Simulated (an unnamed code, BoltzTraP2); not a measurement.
**AgI (Iodargyrite): band edges, effective masses and transport**

How do electrons and holes move in AgI (Iodargyrite)? Find the band edges, their curvature and the transport coefficients against doping.

Program: the unnamed code. Level of theory: DFT PBE, scalar-relativistic, plane waves, PAW. Results are calculated unless marked as measured.

The database entry behind the starting cell is an old determination (1935), so it need not match the best structure at ambient conditions.

**1. Set-up**

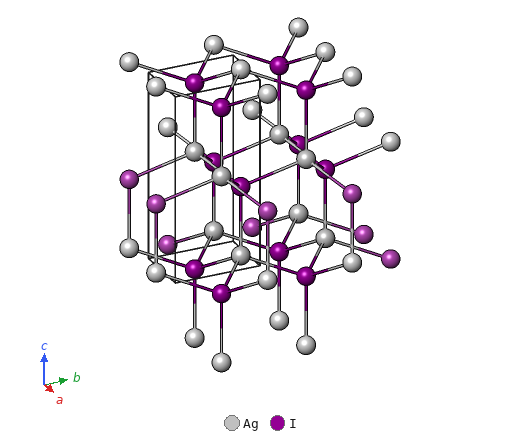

The cell as given, slightly off an axis (silver light grey, iodine purple). 2×2×1 cells are drawn. Some periodic images of atoms are drawn too.

As a file:

```cif
data_structure
_symmetry_space_group_name_H-M 'P6_3mc'
_symmetry_Int_Tables_number 186
_cell_length_a 4.5900
_cell_length_b 4.5900
_cell_length_c 7.5200
_cell_angle_alpha 90.000
_cell_angle_beta 90.000
_cell_angle_gamma 120.000
_cell_volume 137.21
loop_
_atom_site_label
_atom_site_type_symbol
_atom_site_symmetry_multiplicity
_atom_site_Wyckoff_symbol
_atom_site_fract_x
_atom_site_fract_y
_atom_site_fract_z
_atom_site_occupancy
Ag1 Ag 2 b 0.66667 0.33333 0.63000 1
I1 I 2 b 0.66667 0.33333 0.00000 1
```

**2. A first look on a coarse mesh**

A cheap first run: it tells metal from semiconductor and sets the mesh and the occupations of what follows.

input.yaml reads:

```yaml
crystal:
  lattice:
    - [4.59, 0.0, 0.0]
    - [-2.295, 3.975057, 0.0]
    - [0.0, 0.0, 7.52]
  atoms:
    - { symbol: Ag, position: [0.666667, 0.333333, 0.63] }
    - { symbol: Ag, position: [0.333333, 0.666667, 0.13] }
    - { symbol: I, position: [0.666667, 0.333333, 0.0] }
    - { symbol: I, position: [0.333333, 0.666667, 0.5] }
kpoints:
  mp_grid: { grid: [6, 6, 4] }
hamiltonian:
  xc: pbe
scf:
  occupations: { method: gaussian, width: 0.05 }
output:
  forces: true
  stress: true
  eigenvalues: true
```

Launch:

```console
$ dft run input.yaml --threads 2 --pin off --max-ram 5120MiB --backend cpu --events-out ev --progress --plain --runs-dir out
```

Numbers of over 12 decimals in the logs are rounded to 6 here.

What it wrote:

```text
Warning: the atoms were moved onto the symmetric positions of the space group found under crystal.symmetry.tolerance 1.0e-5 (fractional; no operation is sought that the atoms, as they stand in a round, miss by more than twice it, and no atom is moved by as much as it), and the run uses the moved positions. Before a round's move an operation carried an atom to 4.59e-6 Å from where it should land, the largest such dist [...]
Engine: dft, x86_64-unknown-linux-gnu
Pseudopotentials: kind: paw
Pseudopotential: Ag, paw, valence charge 19, recommended cutoff 420 eV (normal), Ag.paw
Pseudopotential: I, paw, valence charge 17, recommended cutoff 420 eV (normal), I.paw
Functional definition: PBE
  parameter kappa = 0.804
  parameter beta = 0.066725
  exchange = pbe_x(kappa = kappa, mu = beta*pi^2/3)
  correlation = pbe_c(beta = beta)
Crystal: 4 atoms, lattice volume = 137.206 Å³
Basis set: ecut = 420 eV, 2731 PW (Γ), exchange–correlation on 64×64×108 points (8 copies of the dense FFT grid, shifted against one another)
Bands: 44, of which v1, the nominal top of the filled ones, is band 36 counted from 1 (35 counted from 0)
Symmetry: 12 space group operations
Space group: P63mc (ITA 186), of the structure as read, at distance tolerance 5.2e-5 Å
k-points: 21 of 144 (time reversal used)
Non-local potential: Ag, projectors of the file, l = 0: 3, l = 1: 2, l = 2: 2, l = 3: 1
Non-local potential: I, projectors of the file, l = 0: 2, l = 1: 2, l = 2: 2, l = 3: 2
PAW form: soft (Blöchl's): semilocal exchange-correlation on the pseudo side does not see the compensation charge
PAW one-centre angular grid: Ag, 590 points (default); XC on 64 Gauss nodes
PAW one-centre angular grid: I, 590 points (default); XC on 64 Gauss nodes
Initial density: superposition of atomic densities (neutral atoms: chi_scale 0, normalization atom), corrected by the library's trained network
Initial wavefunctions: pseudopotential atomic-orbital guess
Functional: x = pbe(κ = 0.804, μ = 0.219515), c = pbe(β = 0.066725)
SCF iter   1: F=—  HF=-30207.962028 eV  |F-HF|=—  |Δ(HF+E_count)|=         —  Δρ=9.40e-4  dr2=2.06e-3  ethr=1.77e-3  ⟨swp⟩=8.0  Hψ=4042  notcnv=0  defer=10
preconditioner: auto → Resta (q_TF=auto, 2.450 Å⁻¹)  ε∞=4.9  [insulator: Δε(μ)=1.371 eV  Ē_g=9.640 eV  σ=0.050 eV  W_gap=1.00  n_scr=34 (ndim 8)  ℏωp=19.0 eV  f_vac=0.219  D(μ)=0.00/eV (n_scr^D=0)  ε∞_Penn≈4.9]
SCF iter   2: F=—  HF=-30207.962840 eV  |F-HF|=—  |Δ(HF+E_count)|=   8.12e-4  Δρ=6.26e-4  dr2=8.59e-4  ethr=2.87e-6  ⟨swp⟩=3.0  Hψ=1558  notcnv=0  defer=21
SCF iter   3: F=—  HF=-30207.962859 eV  |F-HF|=—  |Δ(HF+E_count)|=   1.87e-5  Δρ=2.96e-4  dr2=1.43e-4  ethr=1.19e-6  ⟨swp⟩=2.0  Hψ=1228  notcnv=0  defer=8
automatic band count: iteration 3 solves 43 bands in place of 44: the levels show a gap, and the empty bands left out lie too high to hold charge; the band table lists the bands solved (type scf.n_extra_bands for more)
SCF iter   4: F=—  HF=-30207.962895 eV  |F-HF|=—  |Δ(HF+E_count)|=   3.60e-5  Δρ=1.03e-4  dr2=1.51e-5  ethr=1.98e-7  ⟨swp⟩=2.0  Hψ=1230  notcnv=0  defer=8
SCF iter   5: F=—  HF=-30207.962912 eV  |F-HF|=—  |Δ(HF+E_count)|=   1.73e-5  Δρ=4.10e-5  dr2=3.50e-6  ethr=2.10e-8  ⟨swp⟩=2.0  Hψ=1189  notcnv=0  defer=8
SCF iter   6: F=—  HF=-30207.962919 eV  |F-HF|=—  |Δ(HF+E_count)|=   6.54e-6  Δρ=1.10e-5  dr2=2.13e-7  ethr=4.86e-9  ⟨swp⟩=2.0  Hψ=1239  notcnv=0  defer=8
SCF iter   7: F=-30207.962919 eV  HF=-30207.962919 eV  |F-HF|=2.83e-8  |Δ(HF+E_count)|=   3.22e-7  Δρ=5.74e-6  dr2=5.35e-8  ethr=1.39e-10  ⟨swp⟩=10.5  Hψ=4093  notcnv=0
SCF 1 converged in 7 iterations: F = -30207.962919 eV  dr2 = 5.35e-8
  greatest PAW one-centre occupation: 1.000 electrons in one spin orbital (limit 2), on the Ag atom at site 1 (counted from 0), in its partial waves of l = 0
SCF converged after 7 iterations
Free energy (F): -30207.962919 eV
Harris-Foulkes:  -30207.962919 eV  (|F-HF|=2.83e-8)
Internal energy: -30207.962919 eV  (E = F + TS)
E sigma→0 (E₀):  -30207.962919 eV
Fermi energy:    7.461720 eV
--- Per-component energies (eV) ---
  E_band       = -1560.797140
  E_kinetic    = 1434.187122
  E_local      = -11048.305486  (includes V_loc(G=0)·N_el)
  E_nonlocal   = -16.150643
  E_hartree    = 5228.840068
  E_xc         = -623.282232
  E_vxc        = -723.468556  (∫ρ·V_xc dr)
  E_paw        = -17442.114703  (= ΣΔE_a)
  E_vpaw       = -1664.761258  (= ΣTr[D̂ρ^β])
  E_aug_tail   = 0.000604  (compensation charges beyond the density's cutoff)
  E_ewald      = -7741.137649
  E_smearing   = -0.000000  (= −TS)
  E_closure    = -0.000000  (closes the sum)
  Σ components = -30207.962919   (vs F -30207.962919, Δ=0.00e0)
--- Forces (eV/Å), atoms counted from 1 ---
  atom   1  Ag     0.00000000     0.00000000    -0.08159176
  atom   2  Ag     0.00000000    -0.00000000    -0.08159176
  atom   3  I      0.00000000     0.00000000     0.08163617
  atom   4  I     -0.00000000    -0.00000000     0.08163617
  max |Σ_I F_I| component: 8.88e-5 eV/Å
--- Stress (GPa, compression-positive) ---
        1.622531       0.000000      -0.000000
        0.000000       1.622531       0.000000
       -0.000000       0.000000       2.238026
  P = ⅓ Tr σ = 1.8277 GPa (18.277 kbar)
--- Band table (eV; the first three rows and the last of 21) ---
  k-point 0: bands = [... 32 lower, 6.0271, 6.7386, 6.7733, 6.7733, 8.1489, 9.4684, 12.5603, 12.5603, ... 3 higher]
  k-point 1: bands = [... 32 lower, 6.1307, 6.1307, 6.6575, 6.6575, 8.8169, 9.5123, 12.3569, 12.6314, ... 3 higher]
  k-point 2: bands = [... 32 lower, 6.3881, 6.3881, 6.3881, 6.3881, 9.4640, 9.4640, 12.4531, 12.4531, ... 3 higher]
  k-point 20: bands = [... 32 lower, 4.8766, 4.8766, 5.6468, 5.6468, 10.7069, 10.7069, 12.4421, 12.4421, ... 3 higher]
```

The job ended after 1.5 s (2 threads of AMD EPYC 9R45, shared host; peak memory 0.47 GiB).

The column dr2 measures how far the density is from self-consistency, as an energy; F and HF (Harris–Foulkes) agree once it is small.

This step gave:

- free energy: -30207.9629 eV
- pressure: 1.828 GPa
- energy per atom: -7551.9907 eV
- volume per atom: 34.30 Å³
- VBM k: 0, 0, 0
- CBM k: 0, 0, 0
- gap on the ground-state mesh: 1.376 eV
- direct gap on the ground-state mesh: 1.376 eV

Force by atom:

```tsv
atom	x (eV/Å)	y (eV/Å)	z (eV/Å)	size
Ag1	0.0000	0.0000	-0.0816	0.0816
Ag2	0.0000	0.0000	-0.0816	0.0816
I3	0.0000	0.0000	0.0816	0.0816
I4	0.0000	0.0000	0.0816	0.0816
```

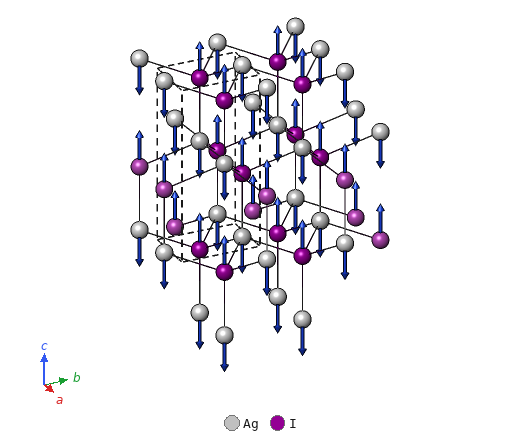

Force as arrows, the longest 0.0816 eV/Å. 2×2×1 cells are drawn. Some periodic images of atoms are drawn too.

The cell starts compressed (1.8 GPa), and the mesh shows a gap of 1.38 eV.

**3. Run at the given cell**

The cell keeps its given size, so that the results do not carry the functional's error in volume. The ions relax in it.

input.yaml, the sections that differ from step 2:

```yaml
kpoints:
  mp_grid: { grid: [9, 9, 4] }
scf:
  occupations: { method: gaussian, width: 0.02 }
output:
  forces: true
  stress: true
  eigenvalues: true
  populations: true
  write_density: true
  write_potential: true
  elf: true
  volumetric_format: npy
relax:
  adjacent_minimum: "off"
  f_tol: 0.001
  max_steps: 60
# crystal, hamiltonian: as in step 2
```

What it wrote:

```text
[...]
Warning: output.stress: scf.convergence.dr2_threshold = 1e-9 eV (the default of a walk held to its f_tol) is looser than the 4e-10 eV advised for a printed stress (1e-10 eV for each atom of the cell: 4). What an SCF threshold leaves in a stress goes as its square root, and in the free energy as the threshold itself, and one threshold admits the most on a small cell: [figures from the program's tests cut] Every solve  [...]
[...]
Crystal: 4 atoms, lattice volume = 137.206 Å³
Basis set: ecut = 420 eV, 2731 PW (Γ), exchange–correlation on 64×64×108 points (8 copies of the dense FFT grid, shifted against one another)
Bands: 44, of which v1, the nominal top of the filled ones, is band 36 counted from 1 (35 counted from 0)
Symmetry: 12 space group operations
[...]
k-points: 36 of 324 (time reversal used)
[...]
SCF iter   1: F=—  HF=-30207.963029 eV  |F-HF|=—  |Δ(HF+E_count)|=         —  Δρ=9.52e-4  dr2=2.13e-3  ethr=1.77e-3  ⟨swp⟩=8.1  Hψ=7015  notcnv=0  defer=2
[...]
SCF iter   7: F=-30207.963925 eV  HF=-30207.963925 eV  |F-HF|=3.23e-8  |Δ(HF+E_count)|=   3.72e-7  Δρ=6.55e-6  dr2=6.90e-8  ethr=1.39e-10  ⟨swp⟩=15.4  Hψ=12004  notcnv=0
SCF 1 converged in 7 iterations: F = -30207.963925 eV  dr2 = 6.90e-8
[...]
relax step   1: F+E_penalty+E_count = -30207.96392453 eV  Δ(F+E_penalty+E_count) = +0.000e0 eV  max|allowed force component| = 8.244e-2 eV/Å  Δτ_max = 0.0000 Å  (7 SCF iters, dr2 threshold 1.00e-7 eV, accepted)
[...]
iter 1 solved again at ethr=1.33e-6 eV; its pass at ethr=3.10e-3 eV (dr2=9.60e-4 eV) is discarded
[...]
SCF iter   5: F=-30207.966363 eV  HF=-30207.966363 eV  |F-HF|=3.85e-8  |Δ(HF+E_count)|=   2.79e-9  Δρ=7.63e-6  dr2=9.78e-8  ethr=5.90e-10  ⟨swp⟩=9.6  Hψ=10261  notcnv=0
SCF 2 converged in 5 iterations: F = -30207.966363 eV  dr2 = 9.78e-8
relax step   2: F+E_penalty+E_count = -30207.96636269 eV  Δ(F+E_penalty+E_count) = -2.438e-3 eV  max|allowed force component| = 1.390e-2 eV/Å  Δτ_max = 0.0129 Å  (5 SCF iters, dr2 threshold 4.25e-7 eV, accepted)
SCF iter   1: F=—  HF=-30207.966439 eV  |F-HF|=—  |Δ(HF+E_count)|=         —  Δρ=1.84e-4  dr2=4.58e-5  ethr=6.36e-7  ⟨swp⟩=3.0  Hψ=3156  notcnv=0  defer=110
[...]
SCF iter   5: F=-30207.966440 eV  HF=-30207.966440 eV  |F-HF|=4.87e-9  |Δ(HF+E_count)|=   6.95e-9  Δρ=2.05e-6  dr2=8.21e-9  ethr=1.68e-11  ⟨swp⟩=14.1  Hψ=9790  notcnv=0
SCF 3 converged in 5 iterations: F = -30207.966440 eV  dr2 = 8.21e-9
relax step   3: F+E_penalty+E_count = -30207.96644038 eV  Δ(F+E_penalty+E_count) = -7.769e-5 eV  max|allowed force component| = 6.505e-4 eV/Å  Δτ_max = 0.0027 Å  (5 SCF iters, dr2 threshold 1.21e-8 eV, accepted)
[...]
SCF iter   4: F=-30207.966440 eV  HF=-30207.966440 eV  |F-HF|=9.09e-11  |Δ(HF+E_count)|=   1.50e-9  Δρ=2.12e-7  dr2=3.50e-11  ethr=1.39e-12  ⟨swp⟩=7.3  Hψ=7442  notcnv=0
SCF 4 converged in 4 iterations: F = -30207.966440 eV  dr2 = 3.50e-11
relax step   4: F+E_penalty+E_count = -30207.96644038 eV  Δ(F+E_penalty+E_count) = -2.812e-9 eV  max|allowed force component| = 6.453e-4 eV/Å  Δτ_max = 0.0000 Å  (4 SCF iters, accepted)
SCF converged after 4 iterations
Free energy (F): -30207.966440 eV
[...]
Internal energy: -30207.966440 eV  (E = F + TS)
E sigma→0 (E₀):  -30207.966440 eV
Fermi energy:    7.467199 eV
[...]
--- Forces (eV/Å), atoms counted from 1 ---
  atom   1  Ag     0.00000000     0.00000000    -0.00064513
  atom   2  Ag     0.00000000    -0.00000000    -0.00064513
  atom   3  I      0.00000000     0.00000000     0.00064552
  atom   4  I      0.00000000    -0.00000000     0.00064552
  max |Σ_I F_I| component: 7.95e-7 eV/Å
--- Stress (GPa, compression-positive) ---
        1.806426       0.000000      -0.000000
        0.000000       1.806426       0.000000
       -0.000000       0.000000       1.830026
  P = ⅓ Tr σ = 1.8143 GPa (18.143 kbar)
--- Band table (eV; the first three rows and the last of 36) ---
  k-point 0: bands = [... 32 lower, 6.0684, 6.7161, 6.7836, 6.7836, 8.1506, 9.4320, 12.5569, 12.5569, ... 4 higher]
  k-point 1: bands = [... 32 lower, 6.1678, 6.1678, 6.6728, 6.6728, 8.8101, 9.4811, 12.3377, 12.6253, ... 4 higher]
  k-point 2: bands = [... 32 lower, 6.4146, 6.4146, 6.4146, 6.4146, 9.4470, 9.4470, 12.4244, 12.4244, ... 4 higher]
  k-point 35: bands = [... 32 lower, 4.8587, 4.8587, 5.6475, 5.6475, 10.7135, 10.7135, 12.4759, 12.4759, ... 4 higher]
--- Relaxed structure (4 steps of the walk, 4 accepted, 0 SCFs on fresh bases) ---
  F+E_penalty+E_count = -30207.96644038 eV   max|allowed force component| = 6.453e-4 eV/Å
  atoms:
    - { symbol: Ag, position: [0.666667, 0.333333, 0.627934] }
    - { symbol: Ag, position: [0.333333, 0.666667, 0.127934] }
    - { symbol: I, position: [0.666667, 0.333333, 0.00206577] }
    - { symbol: I, position: [0.333333, 0.666667, 0.502066] }
--- Löwdin populations: 4 sites ---
  site symbol       q [e]
     0     Ag     18.5312
     1     Ag     18.5312
     2      I     17.3344
     3      I     17.3344
  spilling = 0.003736 (of n_electrons = 72.000000)
```

Run time: 12 s. Hardware: 2 threads; peak memory 0.56 GiB; 23 s of CPU time.

The steps of the relaxation:

```tsv
step	energy less that of the first step (eV)	largest force component (eV/Å)
1	0.0000	0.0824
2	-0.0024	0.0139
3	-0.0025	0.0007
4	-0.0025	0.0006
```

The run keeps the 12 symmetry operations that it works with, so distortions that break them were not tested.

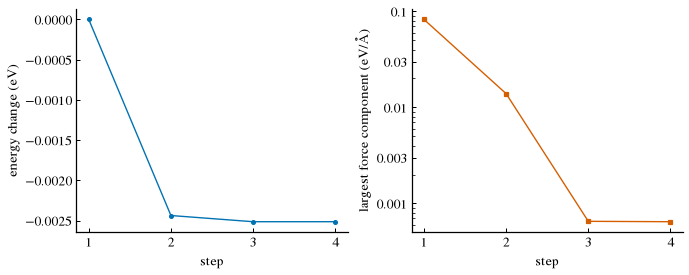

Energy and largest force along the relaxation.

The atoms that moved most (Å):

```tsv
atom	dx	dy	dz	length
I4	0.000	0.000	0.016	0.016
Ag2	0.000	0.000	-0.016	0.016
Ag1	0.000	0.000	-0.016	0.016
I3	0.000	0.000	0.016	0.016
```

Final coordinates:

```xyz
4
Lattice="4.5900 0.0000 0.0000 -2.2950 3.9751 0.0000 0.0000 0.0000 7.5200" Properties=species:S:1:pos:R:3 pbc="T T T"
Ag    2.2950    1.3250    4.7221
Ag    0.0000    2.6500    0.9621
I     2.2950    1.3250    0.0155
I     0.0000    2.6500    3.7755
```

This step gave:

```yaml
free_energy: -30207.9664 eV
pressure: 1.814 GPa
energy_per_atom: -7551.9916 eV
gap_on_the_ground_state_mesh: 1.367 eV
direct_gap_on_the_ground_state_mesh: 1.367 eV
```

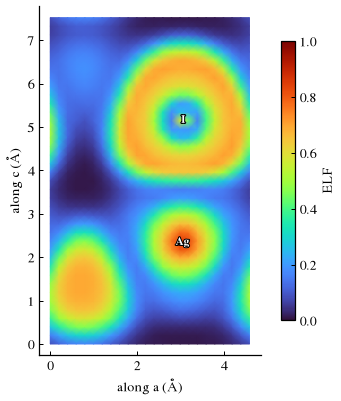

ELF in the ac plane at fractional y = 0.333, with atoms of Ag and I within 0.2 Å of it. It is the smooth field of the valence electrons, not physical close to the nuclei. The map starts off the cell's origin, so that atoms lie inside it.

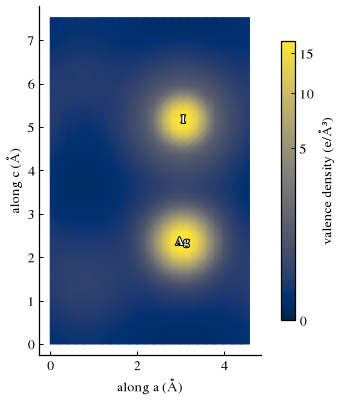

Valence density in the ac plane at fractional y = 0.333, with atoms of Ag and I within 0.2 Å of it. It is the smooth field of the valence electrons, not physical close to the nuclei. The map starts off the cell's origin, so that atoms lie inside it. The colour scale is stretched toward low values.

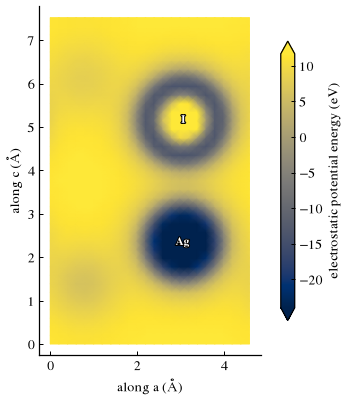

Electrostatic potential energy in the ac plane at fractional y = 0.333, with atoms of Ag and I within 0.2 Å of it. With pseudopotentials it is smooth inside the atoms' cores, unlike the true potential. The map starts off the cell's origin, so that atoms lie inside it.

From the first step to the last the energy fell by 0.003 eV, and the largest move was 0.016 Å (I4 and 3 other atoms alike).

**4. Band mesh and path**

Transport needs the bands over the whole zone. They are solved at fixed density on 18×18×8 points, with empty bands.

input.yaml reads:

```yaml
crystal:
  lattice:
    - [4.590000229, 0.0, 0.0]
    - [-2.2950001145, 3.9750568017, 0.0]
    - [0.0, 0.0, 7.52]
  atoms:
    - { symbol: Ag, position: [0.6666666667, 0.3333333333, 0.627934231] }
    - { symbol: Ag, position: [0.3333333333, 0.6666666667, 0.127934231] }
    - { symbol: I, position: [0.6666666667, 0.3333333333, 0.002065769] }
    - { symbol: I, position: [0.3333333333, 0.6666666667, 0.502065769] }
kpoints:
  mp_grid: { grid: [9, 9, 4] }
  band_path:
    path:
      - [[0.0, 0.0, 0.0], [0.5, 0.0, 0.0], [0.33333333, 0.33333333, 0.0], [0.0, 0.0, 0.0], [0.0, 0.0, 0.5], [0.5, 0.0, 0.5], [0.33333333, 0.33333333, 0.5], [0.0, 0.0, 0.5]]
      - [[0.5, 0.0, 0.5], [0.5, 0.0, 0.0]]
      - [[0.33333333, 0.33333333, 0.5], [0.33333333, 0.33333333, 0.0]]
    npoints: 8
hamiltonian:
  xc: pbe
scf:
  occupations: { method: gaussian, width: 0.01 }
  n_extra_bands: 10
output:
  eigenvalues: true
  boltztrap: { nscf_kmesh: [18, 18, 8] }
checkpoint:
  read: start.run
  write: ck
  compress: false
  write_wavefunctions: false
  write_every: 100000
```

What it wrote:

```text
Warning: checkpoint.read: basis.xc_grid differs: saved 2, current 1 (points along each axis for each point of the dense box; where the key is left out runs that use forces, runs that use the stress, dielectric runs by a finite field, finite-displacement phonons, runs of phonons.displacement_patterns under a GGA or a meta-GGA, phonons by method: dfpt, dielectric runs by the response, runs on support functions, runs on [...]
[...]
Crystal: 4 atoms, lattice volume = 137.206 Å³
Basis set: ecut = 420 eV, 2731 PW (Γ)
Bands: 46, of which v1, the nominal top of the filled ones, is band 36 counted from 1 (35 counted from 0)
Symmetry: 12 space group operations
[...]
k-points: 36 of 324 (time reversal used)
[...]
SCF iter   1: F=—  HF=-30207.966442 eV  |F-HF|=—  |Δ(HF+E_count)|=         —  Δρ=1.12e-6  dr2=7.91e-10  ethr=4.01e-7  ⟨swp⟩=4.0  Hψ=11921  notcnv=0
eigensolver tolerance schedule: the retry pair's looser diagonalisation over-reported the residual by 364798.54 of it (diagonalisation noise at an unbounded share of the residual, at the tolerance the schedule requests for it); recorded, not acted on — ethr = c·dr2/N_el stays at c = 1.0e-1
[...]
SCF iter   2: F=—  HF=-30207.966451 eV  |F-HF|=—  |Δ(HF+E_count)|=   9.14e-6  Δρ=8.48e-7  dr2=6.60e-10  ethr=1.10e-12  ⟨swp⟩=7.8  Hψ=7131  notcnv=0
SCF iter   3: F=-30207.966451 eV  HF=-30207.966451 eV  |F-HF|=4.00e-11  |Δ(HF+E_count)|=  6.91e-11  Δρ=5.29e-7  dr2=2.12e-10  ethr=1.00e-12  ⟨swp⟩=1.0  Hψ=4053  notcnv=0
SCF 1 converged in 3 iterations: F = -30207.966451 eV  dr2 = 2.12e-10
[...]
NSCF: frozen V_eff on 75 k-points
[...]
SCF converged after 3 iterations
Free energy (F): -30207.966451 eV
[...]
Internal energy: -30207.966451 eV  (E = F + TS)
E sigma→0 (E₀):  -30207.966451 eV
Fermi energy:    7.467124 eV
[...]
--- Band table (eV; the first three rows and the last of 36) ---
  k-point 0: bands = [... 32 lower, 6.0684, 6.7161, 6.7836, 6.7836, 8.1506, 9.4320, 12.5569, 12.5569, ... 6 higher]
  k-point 1: bands = [... 32 lower, 6.1678, 6.1678, 6.6728, 6.6728, 8.8101, 9.4811, 12.3377, 12.6253, ... 6 higher]
  k-point 2: bands = [... 32 lower, 6.4146, 6.4146, 6.4146, 6.4146, 9.4470, 9.4470, 12.4244, 12.4244, ... 6 higher]
  k-point 35: bands = [... 32 lower, 4.8587, 4.8587, 5.6475, 5.6475, 10.7135, 10.7135, 12.4759, 12.4759, ... 6 higher]
```

It took 18 s on 2 threads; peak memory 0.82 GiB; 36 s of CPU time.

Numbers from this step:

```
free energy : -30207.9665 eV
```

The electronic bands at the labelled points (eV, zero at the Fermi level of the run; v1 is the highest filled band, c1 the lowest empty one):

```tsv
point	v4	v3	v2	v1	c1	c2	c3	c4
Γ	-1.40	-0.75	-0.68	-0.68	0.68	1.97	5.09	5.09
M	-2.88	-2.46	-1.72	-1.40	2.65	2.91	4.13	5.20
K	-3.23	-2.21	-2.21	-2.00	3.71	3.82	3.82	6.11
Γ	-1.40	-0.75	-0.68	-0.68	0.68	1.97	5.09	5.09
A	-1.05	-1.05	-1.05	-1.05	1.98	1.98	4.96	4.96
L	-1.93	-1.93	-1.93	-1.93	2.57	2.57	4.20	4.20
H	-2.61	-2.61	-1.82	-1.82	3.25	3.25	5.01	5.01
A	-1.05	-1.05	-1.05	-1.05	1.98	1.98	4.96	4.96
jump to L	-1.93	-1.93	-1.93	-1.93	2.57	2.57	4.20	4.20
M	-2.88	-2.46	-1.72	-1.40	2.65	2.91	4.13	5.20
jump to H	-2.61	-2.61	-1.82	-1.82	3.25	3.25	5.01	5.01
K	-3.23	-2.21	-2.21	-2.00	3.71	3.82	3.82	6.11
```

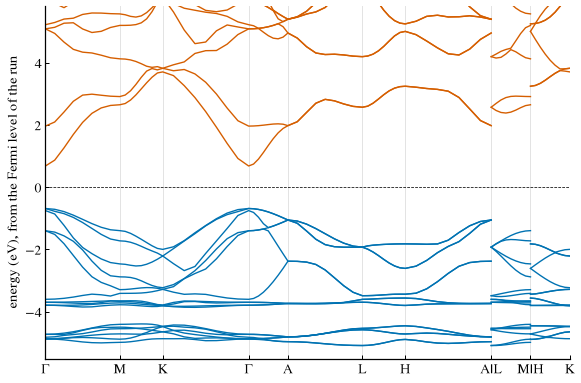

Electronic bands along the path; lines of filled and empty bands in two colours.

On this path the gap is direct, 1.37 eV, with the valence top at Γ and the conduction bottom at Γ.

[end of part 1 of 3]

[Launcher and loader lines and one remark on files are left out of these logs.]

[Logs are printed without paths, hosts, clocks, repeated set-up lines and the standing remarks that a program may print on its own settings, such as how far it seeks lower states.]

[Hosts, paths, dates, database ids (printed as entryN), source tags and the programs' standing remarks are cut or masked in the printed files.]
